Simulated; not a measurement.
# Atoms in LaTa₇O₁₉

LaTa₇O₁₉ in the hexagonal space group P6̄c2, with a = 6.220 Å and c = 20.013 Å. This is the relaxed structure, by PBEsol.

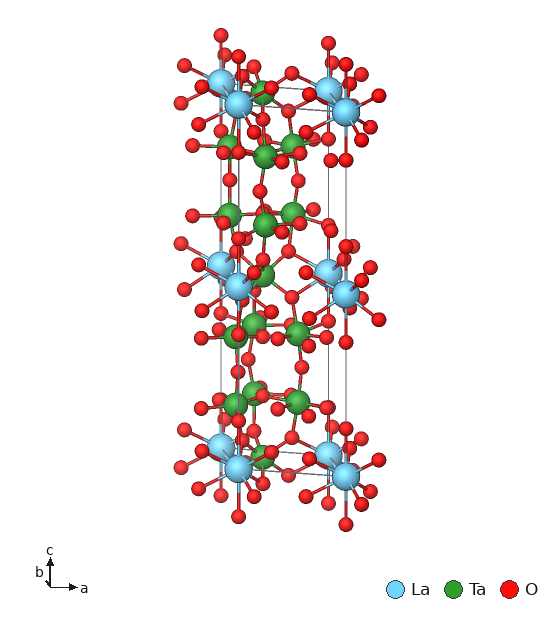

Atoms beyond the cell are drawn where they complete the neighbours of those inside.

Each La has eight O neighbours, six at 2.46 Å and two at 2.63 Å. Of the 14 Ta atoms in the cell, 12 have six O neighbours, one at 1.91 Å and five at 1.99–2.06 Å. The other 2 have six O neighbours, 1.98 Å away, at the corners of a distorted octahedron. The bonds link all atoms into one three-dimensional net.

The conventional cell holds 2 formula units in 670.6 Å³, which makes a density of 8.47 g/cm³. The structure is taken as given: this run doesn't tell whether it is the form that the compound takes at room conditions.

Run time: 11 min on 4 threads of Arm Neoverse V1, shared host (cell relaxation, PBEsol, LaTa7O19, 54 atoms, k-mesh 5×5×2, cutoff 420 eV).
